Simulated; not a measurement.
**Run report: Cu₃O₂, single-point calculation**

- system: Cu₃O₂ (I4/mmm, 5 atoms in the cell)
- method: DFT LDA, scalar-relativistic, plane waves, PAW, PAW set soft_1, no spin polarisation

The structure derives from a Materials Project entry.

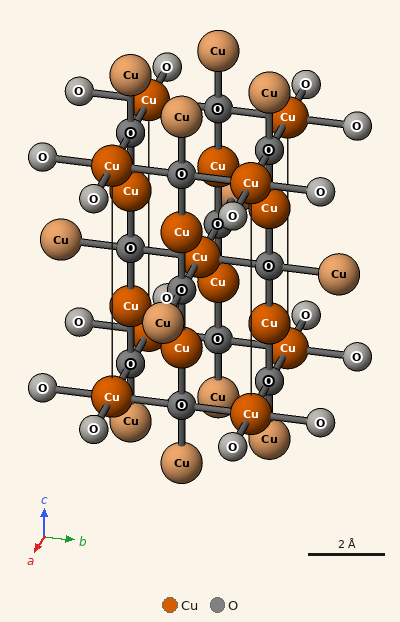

*The structure as given in the input (ball-and-stick view of the cell 2 times as large as that of the calculation, set on its symmetry axes, seen at an oblique angle; neighbours outside the cell are drawn fainter).*

Near neighbours in the crystal (not all of them lie inside the picture): Cu has 2 O at 1.75 Å; Cu has 4 O at 1.92 Å; O has 4 Cu at 1.75 to 1.92 Å.

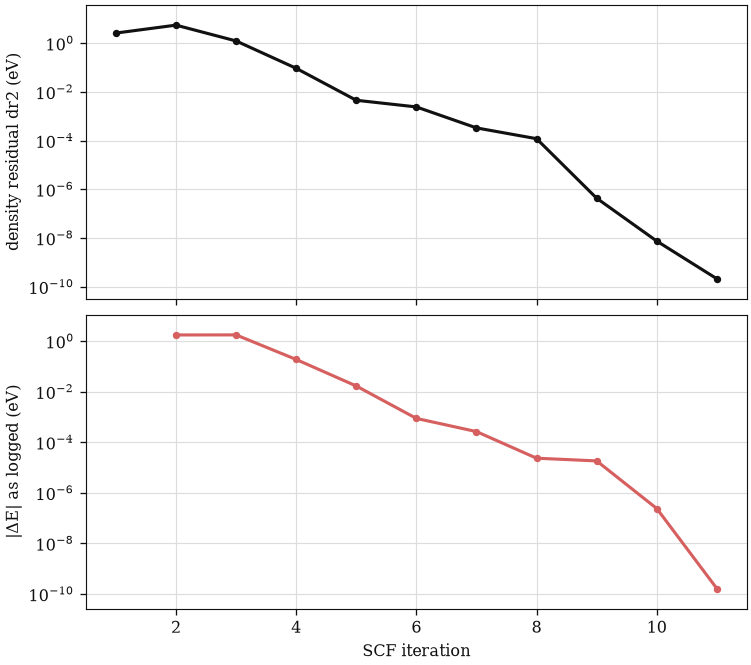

*Convergence of the self-consistent field: density residual dr2 and size of the energy change against the SCF iteration.*

The residual comes down, with one marked jump up, by a factor of about 2, at step 2.

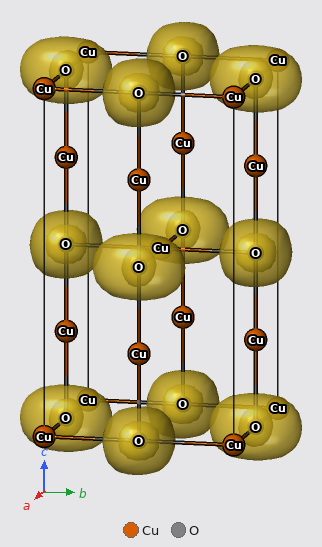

*Isosurface of the electron localisation function at 0.7 (yellow), seen slightly off an axis. Core shells and regions of very low density are left out. Sticks mark near contacts. The outline is the cell set on symmetry axes.*

Along the contacts the grid gives the following. Cu–O (1.75 Å): the ELF is about 0.25 at the midpoint (no shared pair; the contact is polar). Cu–O (1.92 Å): the ELF is about 0.20 at the midpoint (a polar contact without a shared pair, in a metal). In a PAW calculation such maps are meaningful between the atoms, not at the nuclei.

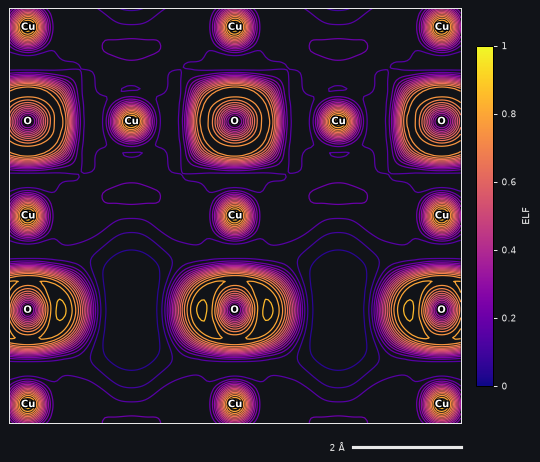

*Electron localisation function on the (100) plane of the conventional cell.*

The section cuts through Cu and O sites. Cu–O (1.75 Å): the ELF is about 0.25 at the midpoint; a polar contact without a shared pair, in a metal. Cu–O (1.92 Å): the ELF is about 0.20 at the midpoint; no shared pair; the contact is polar. The strong features right at Cu lie inside the PAW spheres (semicore, d or f shells) and say nothing about bonding.

These pictures come from the run below.

## Input
```yaml
crystal:
  lattice:
    - [-1.9159, 1.9159, 3.4928]
    - [1.9159, -1.9159, 3.4928]
    - [1.9159, 1.9159, -3.4928]
  atoms:
    - { symbol: Cu, position: [0.25, 0.75, 0.5] }
    - { symbol: Cu, position: [0.75, 0.25, 0.5] }
    - { symbol: Cu, position: [0.0, 0.0, 0.0] }
    - { symbol: O, position: [0.0, 0.5, 0.5] }
    - { symbol: O, position: [0.5, 0.0, 0.5] }
basis:
  ecutwfc: 520.0
kpoints:
  mp_grid: { grid: [14, 14, 14] }
hamiltonian:
  xc: lda
  pseudopotentials: { kind: paw, paw: { folder: soft_1 } }
scf:
  occupations: { method: gaussian, width: 0.15 }
output:
  forces: true
  stress: true
  eigenvalues: true
  write_density: true
  write_potential: true
  elf: true
  volumetric_format: npy
```

Command:
```bash
dft run input.yaml --threads 4 --pin off --max-ram 8192MiB --backend cpu --events-out ev --progress --plain --runs-dir out
```

## Output
```
Warning: [file] the record states the generating functional pbe (its physics header spells it `PBE`), which answers neither for hamiltonian.xc's functional nor for the lda family's — results may be inconsistent (PPs are generated against a specific XC)
Warning: [file] the record states the generating functional pbe (its physics header spells it `PBE`), which answers neither for hamiltonian.xc's functional nor for the lda family's — results may be inconsistent (PPs are generated against a specific XC)
Engine: dft, aarch64-unknown-linux-gnu
Pseudopotentials: kind: paw
Pseudopotential: Cu, paw, valence charge 19, recommended cutoff 420 eV (normal), [file]
Pseudopotential: O, paw, valence charge 6, recommended cutoff 420 eV (normal), [file]
Functional definition: SPW92
  exchange = slater_x
  correlation = pw_c
Crystal: 5 atoms, lattice volume = 51.284 Å³
Basis set: ecut = 520 eV, 1349 PW (Γ)
Bands: 42, of which v1, the nominal top of the filled ones, is band 35 counted from 1 (34 counted from 0)
Symmetry: 16 space group operations
Space group: I4/mmm (ITA 139), of the structure as read, at distance tolerance 3.7e-5 Å
k-points: 244 of 2744
Non-local potential: Cu, projectors of the file, l = 0: 3, l = 1: 2, l = 2: 3, l = 3: 1
Non-local potential: O, projectors of the file, l = 0: 2, l = 1: 2, l = 2: 1
PAW form: soft (Blöchl's): semilocal exchange-correlation on the pseudo side does not see the compensation charge
PAW frozen core: Cu, regenerated for the run's functional, and the local potential with it (the file was generated under x = pbe(κ = 0.804, μ = 0.2195149727645171), c = pbe(β = 0.06672455060314922))
PAW frozen core: O, regenerated for the run's functional, and the local potential with it (the file was generated under x = pbe(κ = 0.804, μ = 0.2195149727645171), c = pbe(β = 0.06672455060314922))
PAW one-centre angular grid: Cu, 590 points (default); XC on 64 Gauss nodes
PAW one-centre angular grid: O, 110 points (default); XC on 64 Gauss nodes
Initial density: superposition of atomic densities (chi_scale 0.1, normalization cell, long waves kept (reshape's long-wave potential 0.02 eV rms))
Initial wavefunctions: pseudopotential atomic-orbital guess
Functional: x = slater, c = lda
SCF iter   1: F=—  HF=-20774.367614 eV  |F-HF|=—  |Δ(HF+E_count)|=         —  Δρ=1.01e-1  dr2=2.61e0  ethr=3.10e-3  ⟨swp⟩=5.4  Hψ=33451  notcnv=0  defer=32
preconditioner: auto → LDOS  [metal: Δε(μ)=0.011 eV  Ē_g=11.866 eV  σ=0.150 eV  W_gap=0.04  n_scr=14 (ndim 8)  ℏωp=34.8 eV  f_vac=0.049  D(μ)=1.35/eV (n_scr^D=10)  β→1.0]
SCF iter   2: F=—  HF=-20776.114018 eV  |F-HF|=—  |Δ(HF+E_count)|=    1.75e0  Δρ=1.35e-1  dr2=5.53e0  ethr=3.10e-3  ⟨swp⟩=3.0  Hψ=22619  notcnv=0  defer=526  recentre
SCF iter   3: F=—  HF=-20774.354986 eV  |F-HF|=—  |Δ(HF+E_count)|=    1.76e0  Δρ=6.79e-2  dr2=1.24e0  ethr=3.10e-3  ⟨swp⟩=3.2  Hψ=21869  notcnv=0  defer=513
SCF iter   4: F=—  HF=-20774.167281 eV  |F-HF|=—  |Δ(HF+E_count)|=   1.88e-1  Δρ=1.65e-2  dr2=9.34e-2  ethr=1.80e-3  ⟨swp⟩=2.0  Hψ=16331  notcnv=0  defer=532
SCF iter   5: F=—  HF=-20774.150506 eV  |F-HF|=—  |Δ(HF+E_count)|=   1.68e-2  Δρ=3.62e-3  dr2=4.54e-3  ethr=1.35e-4  ⟨swp⟩=1.7  Hψ=11064  notcnv=0  defer=530
SCF iter   6: F=—  HF=-20774.149628 eV  |F-HF|=—  |Δ(HF+E_count)|=   8.77e-4  Δρ=2.61e-3  dr2=2.42e-3  ethr=6.58e-6  ⟨swp⟩=2.0  Hψ=14805  notcnv=0  defer=530
SCF iter   7: F=—  HF=-20774.149364 eV  |F-HF|=—  |Δ(HF+E_count)|=   2.64e-4  Δρ=9.29e-4  dr2=3.33e-4  ethr=3.50e-6  ⟨swp⟩=1.4  Hψ=9974  notcnv=0  defer=530
SCF iter   8: F=—  HF=-20774.149341 eV  |F-HF|=—  |Δ(HF+E_count)|=   2.34e-5  Δρ=5.92e-4  dr2=1.20e-4  ethr=4.83e-7  ⟨swp⟩=1.0  Hψ=9787  notcnv=0  defer=530
SCF iter   9: F=—  HF=-20774.149323 eV  |F-HF|=—  |Δ(HF+E_count)|=   1.83e-5  Δρ=3.63e-5  dr2=4.32e-7  ethr=1.75e-7  ⟨swp⟩=2.2  Hψ=12409  notcnv=0  defer=530
SCF iter  10: F=—  HF=-20774.149323 eV  |F-HF|=—  |Δ(HF+E_count)|=   2.40e-7  Δρ=5.40e-6  dr2=7.49e-9  ethr=1.45e-10  ⟨swp⟩=13.9  Hψ=75615  notcnv=0
SCF iter  11: F=-20774.149323 eV  HF=-20774.149323 eV  |F-HF|=1.71e-10  |Δ(HF+E_count)|=  1.64e-10  Δρ=1.10e-6  dr2=2.12e-10  ethr=1.09e-11  ⟨swp⟩=5.3  Hψ=55167  notcnv=0
SCF 1 converged in 11 iterations: F = -20774.149323 eV  dr2 = 2.12e-10
  greatest PAW one-centre occupation: 1.000 electrons in one spin orbital (limit 2), on the Cu atom at site 2 (counted from 0), in its partial waves of l = 0
SCF converged after 11 iterations
Free energy (F): -20774.149323 eV
Harris-Foulkes:  -20774.149323 eV  (|F-HF|=1.71e-10)
Internal energy: -20774.129766 eV  (E = F + TS)
E sigma→0 (E₀):  -20774.139544 eV
Entropy (-TS):   -0.019557 eV (-3.911 meV/atom)
Fermi energy:    12.891292 eV
--- Per-component energies (eV) ---
  E_band       = -1267.374753
  E_kinetic    = 1123.675168
  E_local      = -15785.046400  (includes V_loc(G=0)·N_el)
  E_nonlocal   = 2794.389787
  E_hartree    = 6678.380400
  E_xc         = -347.033144
  E_vxc        = -448.386924  (∫ρ·V_xc dr)
  E_paw        = -5537.176623  (= ΣΔE_a)
  E_vpaw       = -2308.768958  (= ΣTr[D̂ρ^β])
  E_aug_tail   = 0.001504  (compensation charges beyond the density's cutoff)
  E_ewald      = -9702.863285
  E_core_change = 1.542826  (= ΣΔE_core)
  E_smearing   = -0.019557  (= −TS)
  E_closure    = -0.000000  (closes the sum)
  Σ components = -20774.149323   (vs F -20774.149323, Δ=0.00e0)
--- Forces (eV/Å), atoms counted from 1 ---
  atom   1  Cu     0.00000000     0.00000000     0.00000000
  atom   2  Cu     0.00000000     0.00000000     0.00000000
  atom   3  Cu    -0.00000000     0.00000000     0.00000000
  atom   4  O      0.00000000     0.00000000     0.00000000
  atom   5  O      0.00000000     0.00000000     0.00000000
  max |Σ_I F_I| component: 6.94e-18 eV/Å
--- Stress (GPa, compression-positive) ---
        9.478149       0.000000       0.000000
        0.000000       9.478149       0.000000
        0.000000       0.000000      24.532747
  P = ⅓ Tr σ = 14.4963 GPa (144.963 kbar)
--- Band table (eV; the first three rows and the last of 244) ---
  k-point 0: bands = ["-99.3449", "-99.0228", "-99.0191", "-57.1877", "-57.1877", "-57.1599", "-57.0963", "-57.0868", "-56.7426", "-56.7426", "-56.7164", "-56.7164", "-7.4293", "-5.6425", "4.9331", "5.9689", "5.9689", "6.8326", "7.1036", "8.9331", "9.1102", "9.1102", "9.2072", "9.8967", "9.8967", "10.0644", "10.1397", "10.3015", "10.5214", "10.5214", "10.8956", "11.0876", "11.8119", "11.8119", "13.3645", "13.7546", "18.0396", "18.0396", "20.3876", "20.5247", "24.1511", "24.2490"]
  k-point 1: bands = ["-99.3449", "-99.0227", "-99.0192", "-57.1882", "-57.1877", "-57.1593", "-57.0959", "-57.0873", "-56.7427", "-56.7413", "-56.7178", "-56.7163", "-7.3911", "-5.6603", "4.8978", "5.8740", "5.9888", "6.8326", "7.1480", "8.8079", "9.1175", "9.1344", "9.2428", "9.6227", "9.6250", "10.1279", "10.3715", "10.4951", "10.5101", "10.5189", "11.0273", "11.0458", "11.8347", "11.8589", "13.2626", "13.8291", "17.4678", "18.2927", "20.5485", "21.1246", "24.3032", "24.3594"]
  k-point 2: bands = ["-99.3449", "-99.0225", "-99.0194", "-57.1896", "-57.1876", "-57.1577", "-57.0948", "-57.0888", "-56.7428", "-56.7374", "-56.7218", "-56.7161", "-7.2819", "-5.7093", "4.7999", "5.6169", "6.0286", "6.8341", "7.2193", "8.4388", "9.1275", "9.1993", "9.3357", "9.3450", "9.4903", "10.1736", "10.4149", "10.4853", "10.5738", "10.6229", "10.9409", "11.4390", "11.8975", "12.0488", "13.0505", "14.0296", "16.4350", "18.9257", "20.9982", "22.1439", "24.3024", "24.8536"]
  k-point 243: bands = ["-99.3448", "-99.0231", "-99.0189", "-57.1882", "-57.1882", "-57.1451", "-57.1010", "-57.0969", "-56.7418", "-56.7418", "-56.7167", "-56.7167", "-6.8436", "-6.2010", "3.6819", "6.6200", "6.6200", "7.8936", "8.1484", "8.4847", "8.5619", "8.5619", "8.6836", "8.6836", "9.3652", "9.7107", "10.0896", "10.4243", "10.7063", "10.7063", "10.7402", "11.0850", "11.4703", "12.4131", "12.4131", "16.8226", "18.1031", "19.3872", "19.3872", "20.1457", "24.0788", "27.5071"]
```

## Summary

- outcome: converged
- space group (tolerance 0.01 Å): I4/mmm (139)
- electrons treated: 69
- free energy: −20774.1493 eV
- Fermi energy: 12.891 eV
- gap on the k-point mesh: none (metallic)
- pressure: 14.50 GPa
- largest force (length of the vector): under 0.001 eV/Å
- hardware: 4 threads of Arm Neoverse N1, 98 GiB of memory available, shared host
- wall time: 34 s (CPU time 2.2 min)
- peak memory: 0.74 GiB

## Remarks

Warnings of the run: the PAW datasets were made with another functional. The run has no spin polarisation, so a magnetic state may lie lower.
